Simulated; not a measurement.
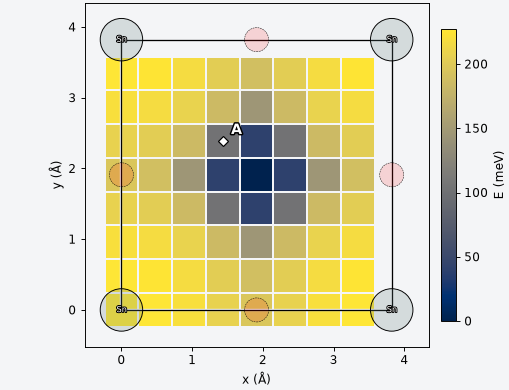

CO on a two-dimensional sheet of SnO (4 atoms of substrate and one adsorbate in a 1 × 1 cell). 
- CO is moved over the surface cell; relaxed at each place: the height of the adsorbate's atoms; substrate rigid; the origin of the map has the adsorbate above Sn4.
- Places are given modulo a cell vector. The map is drawn in real space over the plane of the surface.
- The scan uses an 8 × 8 grid; 15 points were computed and 49 follow by symmetry.
- All energies are given in meV relative to the lowest grid point.
- The relaxed height changes by up to 1.1 Å between neighbouring points. With one adsorbate in each 1 × 1 cell, its nearest image is 3.8 Å away, so neighbouring adsorbates interact.
- Theory: DFT PBE+D3(BJ), scalar-relativistic, plane waves, PAW. Settings: cutoff 420 eV, k-mesh 7×7×1, gaussian smearing 0.05 eV, no spin polarisation.

The picture shows one coloured cell a grid point, labelled circles for the atoms of the top layer and small ones for the second layer, the outline of one cell of the plane, the point A.

**Which way does the force act at A, and how strong is it?**

A, at (3/8, 5/8) of the cell vectors, is not a stationary point. The computed force is 0.33 eV/Å in the plane, pointing down and right in the picture (components 0.24 and −0.24 eV/Å).

PAW datasets: the set soft_1.

Timing: the run behind this (6 atoms in its input) took 71 min of wall time on one thread of Arm Neoverse N1. The command was `dft run input.yaml --threads 1 --pin off --max-ram 3072MiB --backend cpu --events-out ev --progress --plain --runs-dir out`. The host was shared, and the program was a development build.
